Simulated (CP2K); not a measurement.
# C4H4O (furan): SVWN5/def2-SVP

Aim: the energy change on altering one bond length of C4H4O (furan) at SVWN5/def2-SVP, from 2 runs. 

The calculation is run with CP2K 2026.2.

**The experiment to reproduce.**

NIST CCCBDB quotes, for the gas: dipole moment 0.66 D.

How close the calculation comes is told below.

## 1. Starting point

The species is C4H4O (9 atoms), meant as a singlet with charge 0. As SMILES, `c1ccoc1`. The shape is that of a PBE0-D4/def2-TZVP optimisation.

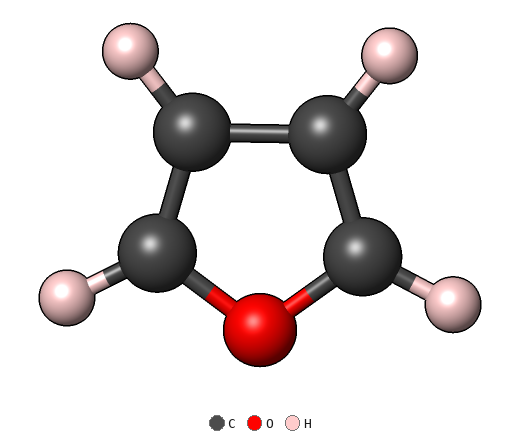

The structure, seen from a chosen angle (carbon dark grey, oxygen red, hydrogen pink).

## 2. The energy at SVWN5/def2-SVP

run.inp

```
&GLOBAL
   PROJECT_NAME run
   RUN_TYPE ENERGY
   PRINT_LEVEL MEDIUM
&END GLOBAL
&FORCE_EVAL
   METHOD Quickstep
   &DFT
      BASIS_SET_FILE_NAME ./def2_svp.basis
      POTENTIAL_FILE_NAME POTENTIAL
      CHARGE 0
      MULTIPLICITY 1
      &QS
         METHOD GAPW
         EPS_DEFAULT 1.0E-10
      &END QS
      &MGRID
         CUTOFF 280
         REL_CUTOFF 50
         NGRIDS 4
      &END MGRID
      &POISSON
         PERIODIC NONE
         POISSON_SOLVER MULTIPOLE
      &END POISSON
      &SCF
         SCF_GUESS ATOMIC
         EPS_SCF 1.0E-07
         MAX_SCF 100
         ADDED_MOS 3
         &DIAGONALIZATION
            ALGORITHM STANDARD
         &END DIAGONALIZATION
         &MIXING
            METHOD DIRECT_P_MIXING
            ALPHA 0.4
         &END MIXING
      &END SCF
      &XC
         &XC_FUNCTIONAL
            &LDA_X
            &END LDA_X
            &LDA_C_VWN
            &END LDA_C_VWN
         &END XC_FUNCTIONAL
      &END XC
      &PRINT
         &MOMENTS
            PERIODIC F
            REFERENCE COM
            MAX_MOMENT 1
         &END MOMENTS
         &MO ON
            ENERGIES T
            OCCUPATION_NUMBERS T
            NDIGITS 6
            &EACH
               QS_SCF 0
            &END EACH
            ADD_LAST NUMERIC
         &END MO
         &LOWDIN ON
         &END LOWDIN
         &HIRSHFELD OFF
         &END HIRSHFELD
         &MO_MOLDEN ON
            NDIGITS 8
         &END MO_MOLDEN
      &END PRINT
   &END DFT
   &SUBSYS
      &CELL
         ABC [angstrom] 10.2 11.3 9.4
         PERIODIC NONE
      &END CELL
      &COORD
         C      5.305250     6.789150     4.619250
         C      5.841750     5.562950     4.123650
         C      5.023650     4.586950     4.580650
         O      4.023150     5.114350     5.319650
         C      4.206850     6.452850     5.334150
         H      5.687750     7.784850     4.462350
         H      6.718450     5.429450     3.510450
         H      5.017550     3.515150     4.472550
         H      3.481550     7.023750     5.889550
      &END COORD
      &KIND C
         BASIS_SET def2-SVP
         POTENTIAL ALL
         LEBEDEV_GRID 194
         RADIAL_GRID 100
      &END KIND
      &KIND O
         BASIS_SET def2-SVP
         POTENTIAL ALL
         LEBEDEV_GRID 194
         RADIAL_GRID 100
      &END KIND
      &KIND H
         BASIS_SET def2-SVP
         POTENTIAL ALL
         LEBEDEV_GRID 194
         RADIAL_GRID 100
      &END KIND
   &END SUBSYS
&END FORCE_EVAL
```

The run is started by

```sh
$ OMP_NUM_THREADS=1 cp2k.psmp -i run.inp > run.out 2>&1
```

Output:

```text
CP2K| version string:                                       CP2K version 2026.2
[...]
 GLOBAL| Method name                                                        CP2K
[...]
 GLOBAL| Run type                                                         ENERGY
[...]
 DFT| Spin restricted Kohn-Sham (RKS) calculation                            RKS
 DFT| Multiplicity                                                             1
[...]
 DFT| Charge                                                                   0
[...]
 FUNCTIONAL| LDA_X:
[...]
 FUNCTIONAL| LDA_C_VWN:
[...]
 QS| Method:                                                                GAPW
[...]
 QS| Density cutoff [a.u.]:                                                140.0
[...]
 QS| Relative density cutoff [a.u.]:                                        25.0
[...]
                             - Atoms:                                          9
[...]
                             - Spherical basis functions:                     90
[...]
 Number of electrons:                                                         36
[...]
     1 P_Mix/Diag. 0.40E+00    0.4     0.39372648      -229.0144246586 -2.29E+02
[...]
    17 DIIS/Diag.  0.22E-06    0.5     0.00000008      -227.9059464042 -3.98E-13
  *** SCF run converged in    17 steps ***
[...]
  Overlap energy of the core charge distribution:               0.00001166849972
  Self energy of the core charge distribution:               -195.00300253955095
  Core Hamiltonian energy:                                    -33.50764412162306
  Hartree energy:                                              70.60883371608561
  Exchange-correlation energy:                                -12.86539421143082
[...]
                     Mulliken Population Analysis
 #  Atom  Element  Kind  Atomic population                           Net charge
       1     C        1          6.056226                             -0.056226
       2     C        1          6.056149                             -0.056149
       3     C        1          5.944507                              0.055493
       4     O        2          8.152892                             -0.152892
       5     C        1          5.944559                              0.055441
       6     H        3          0.968376                              0.031624
       7     H        3          0.967374                              0.032626
       8     H        3          0.955261                              0.044739
       9     H        3          0.954657                              0.045343
 # Total charge                             36.000000                 -0.000000
[...]
  Dipole moment [Debye]
    X=  0.3640717E+00 Y=  0.2478336E+00 Z= -0.2221700E+00  Total=      0.4932840
 ENERGY| Total FORCE_EVAL ( QS ) energy [hartree]           -227.905946404237739
[...]
```

Wall time 9.3 s (1 thread of Arm Neoverse V2, shared host); peak memory 0.56 GiB.

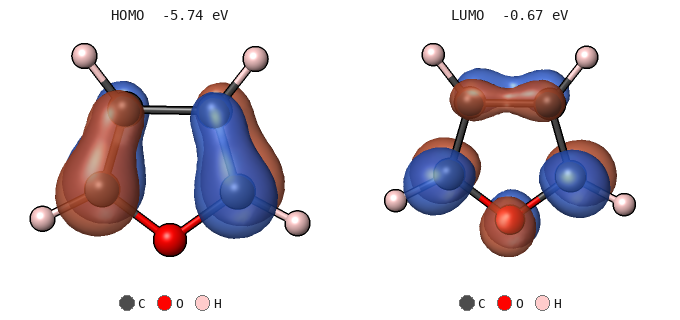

Frontier orbitals of this run, surfaces at ±0.2 Å^-3/2.

## 3. The distorted shape, same level

molecule.xyz

```xyz
9

C      0.643772     0.691933    -0.361717
C      1.180272    -0.534267    -0.857317
C      0.362172    -1.510267    -0.400317
O     -0.638328    -0.982867     0.338683
C     -0.454628     0.355633     0.353183
H      1.026272     1.687633    -0.518617
H      2.056972    -0.667767    -1.470517
H      0.356072    -2.582067    -0.508417
H     -1.542600     1.212000     1.186300
```

mol.inp

```
&FORCE_EVAL
 METHOD QS
 &DFT
  BASIS_SET_FILE_NAME ./def2_svp.basis
  POTENTIAL_FILE_NAME POTENTIAL
  CHARGE 0
  MULTIPLICITY 1
  # Quickstep
  &QS
   METHOD GAPW
   EPS_DEFAULT 1.0E-10
  &END QS
  &MGRID
   CUTOFF 280
   REL_CUTOFF 50
   NGRIDS 4
  &END MGRID
  # no periodic images
  &POISSON
   PERIODIC NONE
   POISSON_SOLVER MULTIPOLE
  &END POISSON
  &SCF
   SCF_GUESS ATOMIC
   EPS_SCF 1.0E-06
   MAX_SCF 30
   &OT ON
    MINIMIZER CG
    PRECONDITIONER FULL_SINGLE_INVERSE
   &END OT
   &OUTER_SCF
    EPS_SCF 1.0E-06
    MAX_SCF 8
   &END OUTER_SCF
  &END SCF
  &XC
   &XC_FUNCTIONAL
    &LDA_X
    &END LDA_X
    &LDA_C_VWN
    &END LDA_C_VWN
   &END XC_FUNCTIONAL
  &END XC
  &PRINT
   &MOMENTS
    PERIODIC F
    REFERENCE COM
    MAX_MOMENT 1
   &END MOMENTS
   &MO_CUBES
    NLUMO 5
    NHOMO -1
    WRITE_CUBE F
   &END MO_CUBES
   &LOWDIN ON
   &END LOWDIN
   &HIRSHFELD OFF
   &END HIRSHFELD
  &END PRINT
 &END DFT
 # atoms, cell and kinds
 &SUBSYS
  # box in angstrom
  &CELL
   ABC [angstrom] 10.6 11.3 9.7
   PERIODIC NONE
  &END CELL
  &TOPOLOGY
   COORD_FILE_NAME molecule.xyz
   COORD_FILE_FORMAT XYZ
   &CENTER_COORDINATES
   &END CENTER_COORDINATES
  &END TOPOLOGY
  &KIND C
   BASIS_SET def2-SVP
   POTENTIAL ALL
   LEBEDEV_GRID 194
   RADIAL_GRID 100
  &END KIND
  &KIND O
   BASIS_SET def2-SVP
   POTENTIAL ALL
   LEBEDEV_GRID 194
   RADIAL_GRID 100
  &END KIND
  &KIND H
   BASIS_SET def2-SVP
   POTENTIAL ALL
   LEBEDEV_GRID 194
   RADIAL_GRID 100
  &END KIND
 &END SUBSYS
&END FORCE_EVAL

&GLOBAL
 PROJECT_NAME mol
 RUN_TYPE ENERGY
 PRINT_LEVEL MEDIUM
&END GLOBAL
```

The run is started by

```sh
$ OMP_NUM_THREADS=1 cp2k.psmp -i mol.inp -o mol.out
```

Output, cut to the lines that bear on the results:

```text
CP2K| version string:                                       CP2K version 2026.2
[...]
 GLOBAL| Method name                                                        CP2K
[...]
 GLOBAL| Run type                                                         ENERGY
[...]
 DFT| Spin restricted Kohn-Sham (RKS) calculation                            RKS
 DFT| Multiplicity                                                             1
[...]
 DFT| Charge                                                                   0
[...]
 FUNCTIONAL| LDA_X:
[...]
 FUNCTIONAL| LDA_C_VWN:
[...]
 QS| Method:                                                                GAPW
[...]
 QS| Density cutoff [a.u.]:                                                140.0
[...]
 QS| Relative density cutoff [a.u.]:                                        25.0
[...]
                             - Atoms:                                          9
[...]
                             - Spherical basis functions:                     90
[...]
 Number of electrons:                                                         36
[...]
     1 OT CG       0.80E-01    0.5     0.44956080      -215.5561573638 -2.16E+02
[...]
    17 OT CG       0.13E-01    0.5     0.00000082      -227.8319194082 -1.37E-11
  *** SCF run converged in    17 steps ***
[...]
  Overlap energy of the core charge distribution:               0.00001045011111
  Self energy of the core charge distribution:               -195.00300253955095
  Core Hamiltonian energy:                                    -33.81953182214338
  Hartree energy:                                              70.88663019782304
  Exchange-correlation energy:                                -12.73718188291966
[...]
                     Mulliken Population Analysis
 #  Atom  Element  Kind  Atomic population                           Net charge
       1     C        1          6.095922                             -0.095922
       2     C        1          6.051379                             -0.051379
       3     C        1          5.952021                              0.047979
       4     O        2          8.143484                             -0.143484
       5     C        1          5.983771                              0.016229
[...]
  Dipole moment [Debye]
    X=  0.4324037E+00 Y=  0.1704187E+00 Z= -0.2778589E+00  Total=      0.5414988
[...]
 HOMO - LUMO gap [eV] :    4.211382
 ENERGY| Total FORCE_EVAL ( QS ) energy [hartree]           -227.831919408187247
[...]
```

Run time: 65 s. Hardware: 1 thread of Arm Neoverse V2, shared host; peak memory 0.58 GiB.

## 4. Summary of results

Level: SVWN5/def2-SVP.

| quantity | value |
| --- | --- |
| first shape: total energy | -227.90595 Eh |
| first shape: dipole moment | 0.49 D |
| first shape: HOMO energy | -5.74 eV |
| first shape: LUMO energy | -0.67 eV |
| first shape: HOMO–LUMO gap | 5.07 eV |
| distorted shape: total energy | -227.83192 Eh |
| distorted shape: dipole moment | 0.54 D |
| distorted shape: HOMO energy | -5.78 eV |
| distorted shape: LUMO energy | -1.57 eV |
| distorted shape: HOMO–LUMO gap | 4.21 eV |
| energy change with the C5–H9 bond stretched from 1.077 to 1.616 Å | 2.014 eV |

In words: With the C5–H9 bond stretched from 1.077 to 1.616 Å the energy rises by 2.01 eV (46 kcal/mol). The first shape isn't relaxed at this level, so the change isn't measured from a minimum. The measured dipole moment is 0.66 D (NIST CCCBDB); the computed value is 0.17 D (25 %) too low.
